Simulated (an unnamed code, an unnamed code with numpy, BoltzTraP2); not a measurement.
# CsH: band edges, effective masses and transport, part 2 of 3

How do electrons and holes move in CsH? Find the band edges, their curvature and the transport coefficients against doping.

unnamed code; DFT LDA, scalar-relativistic, plane waves, PAW.

So far, gap on the ground-state mesh (eV): step 2 (a first look on a coarse mesh) 2.30; step 3 (relaxing cell and atoms, k-mesh 8×8×8, smearing width 0.02 eV) 2.42. The relaxed cell has a = 3.639 Å (conventional setting).

## Step 6: Band mesh and path

A mesh of 18×18×18 points at fixed density shows where the extrema lie and feeds the interpolation.

The input, input.yaml:

```yaml
crystal:
  lattice:
    - [3.63859862, 0.0, 0.0]
    - [0.0, 3.63859862, 0.0]
    - [0.0, 0.0, 3.63859862]
  atoms:
    - { symbol: Cs, position: [0.0, 0.0, 0.0] }
    - { symbol: H, position: [0.5, 0.5, 0.5] }
kpoints:
  mp_grid: { grid: [8, 8, 8] }
  band_path:
    path:
      - [[0.0, 0.0, 0.0], [0.0, 0.5, 0.0], [0.5, 0.5, 0.0], [0.0, 0.0, 0.0], [0.5, 0.5, 0.5], [0.0, 0.5, 0.0]]
      - [[0.5, 0.5, 0.5], [0.5, 0.5, 0.0]]
    npoints: 8
hamiltonian:
  xc: lda
scf:
  occupations: { method: gaussian, width: 0.01 }
  n_extra_bands: 8
output:
  eigenvalues: true
  boltztrap: { nscf_kmesh: [18, 18, 18] }
checkpoint:
  read: start.run
  write: ck
  compress: false
  write_wavefunctions: false
  write_every: 100000
```

Run with:

```sh
dft run input.yaml --threads 2 --pin off --max-ram 5120MiB --backend cpu --events-out ev --progress --plain --runs-dir out
```

Numbers of over 12 decimals in the logs are rounded to 6 here.

Log:

```text
[...]
Crystal: 2 atoms, lattice volume = 48.173 Å³
Basis set: ecut = 420 eV, 925 PW (Γ)
Bands: 13, of which v1, the nominal top of the filled ones, is band 5 counted from 1 (4 counted from 0)
Symmetry: 48 space group operations
[...]
k-points: 35 of 512
[...]
Stability of the state it starts from, as read at its close in the unpolarized treatment: not read negative (Ritz values of 1 − χ₀K, real part plus size of imaginary part, from 1.3 to 3.3, by its mixing steps under the symmetry group of the SCF that read it)
[...]
SCF iter   3: F=-5520.958442 eV  HF=-5520.958442 eV  |F-HF|=4.67e-10  |Δ(HF+E_count)|=  6.98e-10  Δρ=1.25e-6  dr2=5.71e-10  ethr=1.91e-11  ⟨swp⟩=1.0  Hψ=1078  notcnv=0
SCF 1 converged in 3 iterations: F = -5520.958442 eV  dr2 = 5.71e-10
[...]
NSCF: frozen V_eff on 50 k-points
[...]
SCF converged after 3 iterations
Free energy (F): -5520.958442 eV
[...]
Internal energy: -5520.958442 eV  (E = F + TS)
E sigma→0 (E₀):  -5520.958442 eV
Fermi energy:    6.535099 eV
[...]
--- Band table (eV; the first three rows and the last of 35) ---
  k-point 0: bands = [... 1 lower, -2.1680, -2.1680, -2.1680, 3.1705, 8.4690, 8.4690, 13.5894, 15.7092, ... 4 higher]
  k-point 1: bands = [... 1 lower, -2.5774, -2.1349, -2.1349, 3.4859, 8.5749, 8.8953, 12.8825, 14.1837, ... 4 higher]
  k-point 2: bands = [... 1 lower, -3.4001, -2.0531, -2.0531, 4.1634, 8.8623, 9.2710, 12.7658, 12.8425, ... 4 higher]
  k-point 34: bands = [... 1 lower, -3.5285, -3.5285, -3.5285, 5.3253, 7.7450, 7.7450, 7.7450, 17.3502, ... 4 higher]
```

It took 3.9 s on 2 threads of Arm Neoverse V1, shared host; peak memory 0.31 GiB; 7.4 s of CPU time.

Electronic bands along the path, in eV, zero at the Fermi level of the run; v1 is the highest filled band, c1 the lowest empty one:

| point | v1 | c1 | c2 | c3 | c4 |
| --- | --- | --- | --- | --- | --- |
| Γ | -3.37 | 1.93 | 1.93 | 7.05 | 9.17 |
| X | -1.23 | 1.47 | 2.86 | 5.11 | 5.11 |
| M | -2.77 | 3.36 | 5.67 | 5.96 | 5.96 |
| Γ | -3.37 | 1.93 | 1.93 | 7.05 | 9.17 |
| R | -1.21 | 1.21 | 1.21 | 1.21 | 10.81 |
| X | -1.23 | 1.47 | 2.86 | 5.11 | 5.11 |
| jump to R | -1.21 | 1.21 | 1.21 | 1.21 | 10.81 |
| M | -2.77 | 3.36 | 5.67 | 5.96 | 5.96 |

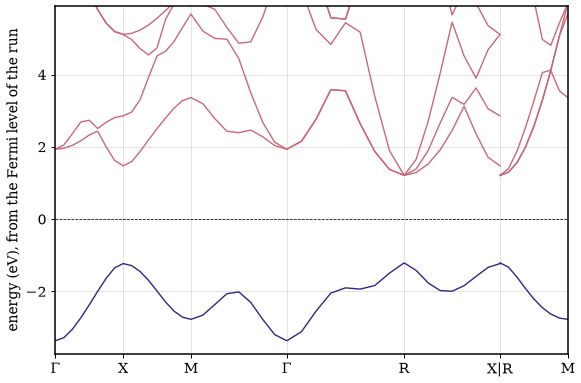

Electronic bands along the path; lines of filled and empty bands in two colours.

The path shows a direct gap of 2.42 eV (valence top at R, conduction bottom at R).

## Step 7: Curvature at the band edges

The curvature is taken from levels at small steps around each extremum, in 13 directions and at two step lengths.

input.yaml, the sections that differ from step 6:

```yaml
kpoints:
  mp_grid: { grid: [8, 8, 8] }
output:
  eigenvalues: true
  eigenstates:
    kpoints:
      - [-0.5, -0.5, -0.5]
      - [-0.495367192, -0.5, -0.5]
      - [-0.5, -0.495367192, -0.5]
      - [-0.5, -0.5, -0.495367192]
      - [-0.49672411, -0.49672411, -0.5]
      - [-0.49672411, -0.50327589, -0.5]
      - [-0.49672411, -0.5, -0.49672411]
      - [-0.49672411, -0.5, -0.50327589]
      [... 257 more points cut here ...]
# crystal, hamiltonian, scf, checkpoint: as in step 6
```

Log:

```text
[...]
Crystal: 2 atoms, lattice volume = 48.173 Å³
Basis set: ecut = 420 eV, 925 PW (Γ)
Bands: 13, of which v1, the nominal top of the filled ones, is band 5 counted from 1 (4 counted from 0)
Symmetry: 48 space group operations
[...]
k-points: 35 of 512
[...]
SCF iter   3: F=-5520.958442 eV  HF=-5520.958442 eV  |F-HF|=4.67e-10  |Δ(HF+E_count)|=  6.98e-10  Δρ=1.25e-6  dr2=5.71e-10  ethr=1.91e-11  ⟨swp⟩=1.0  Hψ=1078  notcnv=0
SCF 1 converged in 3 iterations: F = -5520.958442 eV  dr2 = 5.71e-10
[...]
SCF converged after 3 iterations
Free energy (F): -5520.958442 eV
[...]
Internal energy: -5520.958442 eV  (E = F + TS)
E sigma→0 (E₀):  -5520.958442 eV
Fermi energy:    6.535099 eV
[...]
--- Band table (eV; the first three rows and the last of 35) ---
  k-point 0: bands = [... 1 lower, -2.1680, -2.1680, -2.1680, 3.1705, 8.4690, 8.4690, 13.5894, 15.7092, ... 4 higher]
  k-point 1: bands = [... 1 lower, -2.5774, -2.1349, -2.1349, 3.4859, 8.5749, 8.8953, 12.8825, 14.1837, ... 4 higher]
  k-point 2: bands = [... 1 lower, -3.4001, -2.0531, -2.0531, 4.1634, 8.8623, 9.2710, 12.7658, 12.8425, ... 4 higher]
  k-point 34: bands = [... 1 lower, -3.5285, -3.5285, -3.5285, 5.3253, 7.7450, 7.7450, 7.7450, 17.3502, ... 4 higher]
```

Wall time 4.2 s (2 threads); peak memory 0.32 GiB; 7.8 s of CPU time.

This step gave:

```
gap                             : 2.420 eV
least direct gap at the extrema : 2.420 eV
```

Principal masses from central differences at 0.008 and 0.03 1/Å; none where several bands meet, where no mass tensor could be fitted or where the gap at the point is too small for a parabola. Band extrema:

| band | point | k1 | k2 | k3 | valleys in the zone | degeneracy | E - E_VBM (eV) | direct gap there (eV) | m1 (m_e) | m2 (m_e) | m3 (m_e) | DOS mass of one valley (m_e) | conductivity mass (m_e) | non-parabolicity (1/eV) |
| --- | --- | --- | --- | --- | --- | --- | --- | --- | --- | --- | --- | --- | --- | --- |
| conduction | R | -0.5 | -0.5 | -0.5 | 1 | 3 | 2.42 | 2.42 | - | - | - | - | - | - |
| conduction | X | 0 | 0 | -0.5 | 3 | 1 | 2.683 | 2.703 | 0.28 | 0.367 | 0.367 | 0.335 | 0.332 | - |
| conduction | Γ | 0 | 0 | 0 | 1 | 2 | 3.144 | 5.298 | - | - | - | - | - | - |
| valence | R | -0.5 | -0.5 | -0.5 | 1 | 1 | 0 | 2.42 | 0.345 | 0.345 | 0.345 | 0.345 | 0.345 | - |
| valence | X | 0 | 0 | -0.5 | 3 | 1 | -0.0198 | 2.703 | 0.357 | 0.79 | 0.79 | 0.606 | 0.563 | - |

Cartesian directions of the cell. Directional masses, by row:

| band | point | branch from the edge | offset from the edge (eV) | m along 100 (m_e) | m along 010 (m_e) | m along 001 (m_e) | m along 110 (m_e) | m along 101 (m_e) | m along 011 (m_e) | m along 111 (m_e) |
| --- | --- | --- | --- | --- | --- | --- | --- | --- | --- | --- |
| conduction | R | 1 | 0 | 0.499 | 0.499 | 0.499 | 1.13 | 1.13 | 1.13 | 0.793 |
| conduction | R | 2 | 0 | 0.499 | 0.499 | 0.499 | 0.499 | 0.499 | 0.499 | 0.793 |
| conduction | R | 3 | 0 | 0.224 | 0.224 | 0.224 | 0.179 | 0.179 | 0.179 | 0.168 |
| conduction | X | 1 | 0 | 0.367 | 0.367 | 0.28 | 0.367 | 0.318 | 0.318 | 0.332 |
| conduction | Γ | 1 | 0 | 1.64 | 1.64 | 1.64 | 0.876 | 0.876 | 0.876 | 0.597 |
| conduction | Γ | 2 | 0 | 0.365 | 0.365 | 0.365 | 0.453 | 0.453 | 0.453 | 0.597 |
| valence | R | 1 | 0 | 0.345 | 0.345 | 0.345 | 0.345 | 0.345 | 0.345 | 0.345 |
| valence | X | 1 | 0 | 0.79 | 0.79 | 0.357 | 0.791 | 0.492 | 0.492 | 0.563 |

The band alignment (eV, zero at the valence-band maximum):

|  | energy (eV) |
| --- | --- |
| conduction R | 2.42 |
| conduction R | 2.42 |
| conduction R | 2.42 |
| conduction X | 2.68 |
| conduction Γ | 3.14 |
| conduction Γ | 3.14 |
| valence R | 0.00 |
| valence X | -0.02 |

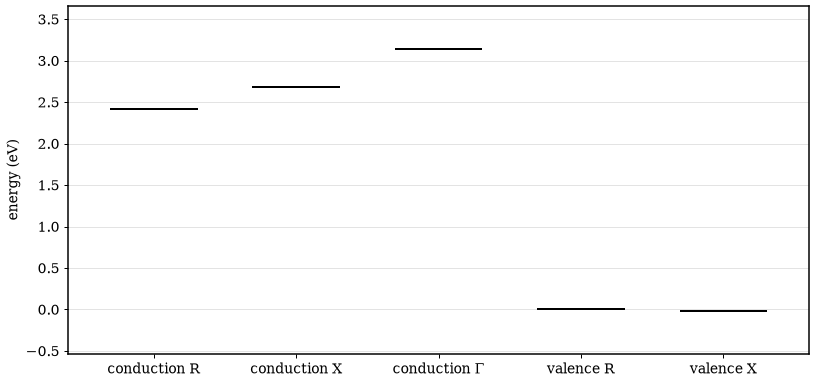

Band alignment.

The refined gap is 2.420 eV, within a few meV of the value on the ground-state mesh. Spin–orbit coupling is left out, and with these heavy atoms it can move the edges and change the masses.

## Step 8: Boltzmann transport at constant relaxation time

The bands are interpolated by star functions and summed on a fine mesh. With rigid bands and one relaxation time τ, the Seebeck coefficient is free of τ and the conductivities scale with it.

This step: DFT LDA, scalar-relativistic, plane waves, PAW (unnamed code with numpy post-processing).

Numbers from this step:

- hole density-of-states mass at 300 K: 0.946 m_e, all valleys
- electron density-of-states mass at 300 K: 1.07 m_e, all valleys; rough where light
- gap used: 2.420 eV

Rigid bands, constant relaxation time; rows that the mesh does not resolve are left out; x, y and z agree. Transport, by row, the first 40 of 48 rows:

| T (K) | doping (cm^-3, + holes) | mu - E_VBM (eV) | S x (uV/K) | sigma/tau x (1/(Ω m s)) | kappa_e/tau x (W/(m K s)) | S² sigma/tau x (W/(m K² s)) | R_H, B along z (cm³/C) | Lorenz number (1e-8 V²/K²) | conductivity mass (m_e) | minority/majority carriers | mean S with tau ~ 1/DOS (uV/K) |
| --- | --- | --- | --- | --- | --- | --- | --- | --- | --- | --- | --- |
| 300 | -1.00e21 | 2.717 | -42.2 | 5.30e19 | 3.87e14 | 9.41e10 | -0.00677 | 2.44 | 0.532 | 5.30e-48 | -19 |
| 300 | -3.00e20 | 2.554 | -78.4 | 1.58e19 | 1.06e14 | 9.70e10 | -0.0237 | 2.24 | 0.536 | 9.60e-45 | -54.5 |
| 300 | -1.00e20 | 2.479 | -142.6 | 5.27e18 | 3.23e13 | 1.07e11 | -0.0717 | 2.04 | 0.535 | 5.30e-43 | -106.9 |
| 300 | -3.00e19 | 2.43 | -231.2 | 1.59e18 | 9.33e12 | 8.48e10 | -0.242 | 1.96 | 0.532 | 1.20e-41 | -183.4 |
| 300 | -1.00e19 | 2.396 | -319.8 | 5.32e17 | 3.09e12 | 5.44e10 | -0.727 | 1.94 | 0.53 | 1.30e-40 | -265.9 |
| 300 | -3.00e18 | 2.363 | -421.2 | 1.60e17 | 9.26e11 | 2.84e10 | -2.43 | 1.93 | 0.528 | 1.60e-39 | -364.7 |
| 300 | -1.00e18 | 2.334 | -515.1 | 5.34e16 | 3.09e11 | 1.42e10 | -7.28 | 1.93 | 0.528 | 1.40e-38 | -457.9 |
| 300 | -1.00e17 | 2.274 | -713.2 | 5.34e15 | 3.09e10 | 2.72e9 | -72.8 | 1.93 | 0.527 | 1.40e-36 | -655.6 |
| 300 | 1.00e17 | 0.1407 | 726.2 | 5.22e15 | 3.00e10 | 2.75e9 | 62.9 | 1.92 | 0.54 | 1.40e-36 | 629.8 |
| 300 | 1.00e18 | 0.0809 | 528.2 | 5.21e16 | 3.00e11 | 1.45e10 | 6.29 | 1.92 | 0.541 | 1.40e-38 | 432.7 |
| 300 | 3.00e18 | 0.0521 | 434.3 | 1.56e17 | 8.97e11 | 2.94e10 | 2.1 | 1.92 | 0.542 | 1.60e-39 | 340.9 |
| 300 | 1.00e19 | 0.0194 | 333.2 | 5.16e17 | 2.97e12 | 5.72e10 | 0.627 | 1.92 | 0.547 | 1.30e-40 | 246.2 |
| 300 | 3.00e19 | -0.0131 | 244.7 | 1.52e18 | 8.81e12 | 9.10e10 | 0.208 | 1.93 | 0.557 | 1.30e-41 | 170.9 |
| 300 | 1.00e20 | -0.0578 | 156.5 | 4.86e18 | 2.92e13 | 1.19e11 | 0.0618 | 2 | 0.58 | 6.70e-43 | 103.1 |
| 300 | 3.00e20 | -0.1195 | 91.5 | 1.36e19 | 8.77e13 | 1.13e11 | 0.0204 | 2.16 | 0.624 | 2.10e-44 | 52.9 |
| 300 | 1.00e21 | -0.2374 | 46 | 3.84e19 | 2.68e14 | 8.11e10 | 0.00602 | 2.33 | 0.734 | 6.50e-47 | 17 |
| 600 | -1.00e21 | 2.707 | -81 | 5.31e19 | 7.46e14 | 3.49e11 | -0.00672 | 2.34 | 0.53 | 1.80e-24 | -43.8 |
| 600 | -3.00e20 | 2.538 | -142 | 1.58e19 | 2.04e14 | 3.18e11 | -0.0234 | 2.15 | 0.535 | 1.50e-22 | -102 |
| 600 | -1.00e20 | 2.446 | -221.4 | 5.27e18 | 6.36e13 | 2.58e11 | -0.0709 | 2.01 | 0.535 | 2.80e-21 | -176.1 |
| 600 | -3.00e19 | 2.37 | -319.2 | 1.58e18 | 1.86e13 | 1.61e11 | -0.238 | 1.95 | 0.534 | 3.90e-20 | -270 |
| 600 | -1.00e19 | 2.31 | -412.1 | 5.28e17 | 6.14e12 | 8.96e10 | -0.714 | 1.94 | 0.534 | 3.80e-19 | -361.2 |
| 600 | -3.00e18 | 2.246 | -515.2 | 1.58e17 | 1.84e12 | 4.20e10 | -2.38 | 1.93 | 0.534 | 4.30e-18 | -463.7 |
| 600 | -1.00e18 | 2.189 | -609.6 | 5.28e16 | 6.12e11 | 1.96e10 | -7.14 | 1.93 | 0.534 | 3.90e-17 | -558 |
| 600 | -1.00e17 | 2.07 | -808 | 5.28e15 | 6.11e10 | 3.45e9 | -71.4 | 1.93 | 0.534 | 3.90e-15 | -756.3 |
| 600 | 1.00e17 | 0.3548 | 827.6 | 4.56e15 | 4.97e10 | 3.12e9 | 62.4 | 1.82 | 0.618 | 3.90e-15 | 753.4 |
| 600 | 1.00e18 | 0.2357 | 629.3 | 4.56e16 | 4.97e11 | 1.81e10 | 6.24 | 1.82 | 0.618 | 3.90e-17 | 555.2 |
| 600 | 3.00e18 | 0.1786 | 534.8 | 1.37e17 | 1.49e12 | 3.91e10 | 2.08 | 1.82 | 0.619 | 4.40e-18 | 461 |
| 600 | 1.00e19 | 0.1155 | 431.7 | 4.54e17 | 4.97e12 | 8.47e10 | 0.624 | 1.82 | 0.62 | 3.90e-19 | 358.9 |
| 600 | 3.00e19 | 0.0561 | 338.8 | 1.35e18 | 1.49e13 | 1.55e11 | 0.208 | 1.83 | 0.624 | 4.10e-20 | 268.5 |
| 600 | 1.00e20 | -0.0149 | 240.7 | 4.42e18 | 4.95e13 | 2.56e11 | 0.0621 | 1.87 | 0.638 | 3.10e-21 | 176.4 |
| 600 | 3.00e20 | -0.0947 | 159.6 | 1.26e19 | 1.48e14 | 3.20e11 | 0.0205 | 1.96 | 0.672 | 2.20e-22 | 103 |
| 600 | 1.00e21 | -0.2226 | 89.9 | 3.65e19 | 4.69e14 | 2.95e11 | 0.00605 | 2.14 | 0.772 | 5.60e-24 | 39.5 |
| 900 | -1.00e21 | 2.69 | -115.8 | 5.31e19 | 1.08e15 | 7.12e11 | -0.00666 | 2.26 | 0.531 | 1.80e-16 | -68.4 |
| 900 | -3.00e20 | 2.509 | -190.9 | 1.58e19 | 3.05e14 | 5.77e11 | -0.023 | 2.14 | 0.534 | 6.40e-15 | -139.9 |
| 900 | -1.00e20 | 2.395 | -275.8 | 5.28e18 | 9.79e13 | 4.01e11 | -0.0697 | 2.06 | 0.534 | 8.30e-14 | -222.4 |
| 900 | -3.00e19 | 2.291 | -375.9 | 1.58e18 | 2.89e13 | 2.24e11 | -0.233 | 2.03 | 0.534 | 1.10e-12 | -321.1 |
| 900 | -1.00e19 | 2.203 | -469.5 | 5.28e17 | 9.59e12 | 1.16e11 | -0.701 | 2.02 | 0.534 | 9.90e-12 | -414.2 |
| 900 | -3.00e18 | 2.108 | -572.9 | 1.58e17 | 2.87e12 | 5.20e10 | -2.34 | 2.02 | 0.534 | 1.10e-10 | -517.3 |
| 900 | -1.00e18 | 2.023 | -667.4 | 5.28e16 | 9.57e11 | 2.35e10 | -7.01 | 2.02 | 0.534 | 1.00e-9 | -611.8 |
| 900 | -1.00e17 | 1.844 | -865.8 | 5.28e15 | 9.57e10 | 3.96e9 | -70.1 | 2.01 | 0.534 | 1.00e-7 | -810.2 |

Mean of the diagonal. The Seebeck coefficient by p-type doping:

| p-type doping (cm^-3) | 300 K (μV/K) | 600 K (μV/K) | 900 K (μV/K) |
| --- | --- | --- | --- |
| 1.0e17 | 726 | 828 | 888 |
| 1.0e18 | 528 | 629 | 689 |
| 3.0e18 | 434 | 535 | 595 |
| 1.0e19 | 333 | 432 | 491 |
| 3.0e19 | 245 | 339 | 398 |
| 1.0e20 | 156 | 241 | 297 |
| 3.0e20 | 91.5 | 160 | 210 |
| 1.0e21 | 46 | 89.9 | 130 |

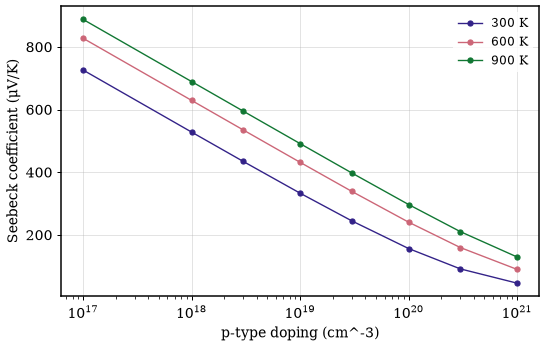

Seebeck coefficient, plotted against p-type doping.

The density of states has structure finer than the step of the table below, so its rows give means over 0.25 eV, whole bins alone (the curve runs from -1.5 to 3.9 eV). Peaks (eV: height): -0.720: 5.06, 3.680: 2.71.

Table of density of states by energy, zero at the valence-band maximum; means over each step:

| energy (eV) | density of states (states/eV/cell) |
| --- | --- |
| -1.25 | 0.830 |
| -1.00 | 1.58 |
| -0.75 | 3.56 |
| -0.50 | 1.07 |
| -0.25 | 0.400 |
| 0.00 | 0.0566 |
| 0.25 | 0 |
| 0.50 | 0 |
| 0.75 | 0 |
| 1.00 | 0 |
| 1.25 | 0 |
| 1.50 | 0 |
| 1.75 | 0 |
| 2.00 | 0 |
| 2.25 | 0 |
| 2.50 | 0.106 |
| 2.75 | 0.295 |
| 3.00 | 0.488 |
| 3.25 | 0.824 |
| 3.50 | 1.50 |
| 3.75 | 2.21 |

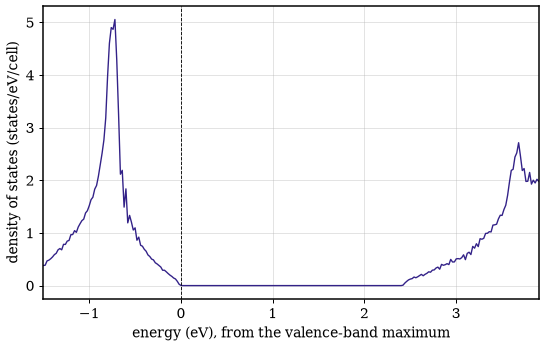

Density of states, plotted against energy.

Settings: bands on 18×18×18 points, 1452 star functions (5 a point), sums on 105×105×105; no shift of the gap.

[end of part 2 of 3]

[Launcher and loader lines and one remark on files are left out of these logs.]

[Logs are printed without paths, hosts, clocks, repeated set-up lines and the standing remarks that a program may print on its own settings, such as how far it seeks lower states.]

[Hosts, paths, dates, database ids (printed as entryN), source tags and the programs' standing remarks are cut or masked in the printed files.]
